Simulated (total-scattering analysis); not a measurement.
# Liquid Fe₄₉Ni₃₀Cr₂₂ under pressure

Shown are four simulated samples of liquid Fe₄₉Ni₃₀Cr₂₂ at 2120 K that differ in pressure. The method: classical molecular dynamics, 2NN MEAM potential (Wang, Kwon, Kim and Lee, npj Comput. Mater. 9, 60 (2023)). Each curve is an average over some 8 ps. Each sample was melted from a random start and cooled at 200 K/ps.

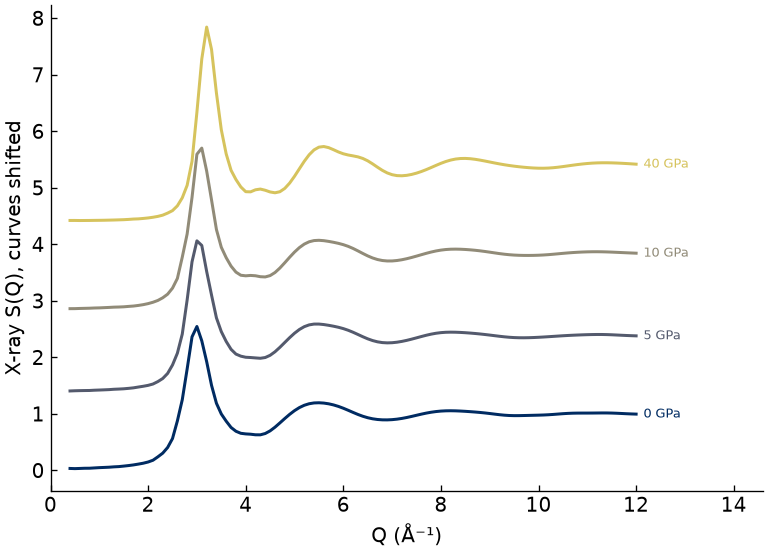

| pressure (GPa) | density (g/cm³) | highest peak of S(Q) (Å⁻¹) | S there |
| --- | --- | --- | --- |
| 0 | 6.87 | 2.99 | 2.55 |
| 5 | 7.23 | 3.04 | 2.73 |
| 10 | 7.53 | 3.07 | 2.89 |
| 40 | 8.72 | 3.21 | 3.44 |

From 0 GPa to 40 GPa the density rises by 27 %. The highest peak of S(Q) moves out from 2.99 to 3.21 Å⁻¹, since distances shrink. If all of them shrank alike, it would move by a third of the gain in density, to 3.23 Å⁻¹.

Measured cost of this study's runs, whether or not they are used above (LAMMPS, Cr43Fe98Ni59, 600 atoms), all on 1 thread of Arm Neoverse V1, shared host:

| run | wall time |
| --- | --- |
| dynamics of 13624 steps in all | 2.3 min |
| dynamics of 13629 steps in all | 2.4 min |
| dynamics of 13625 steps in all | 2.5 min |
| dynamics of 13653 steps in all | 2.7 min |
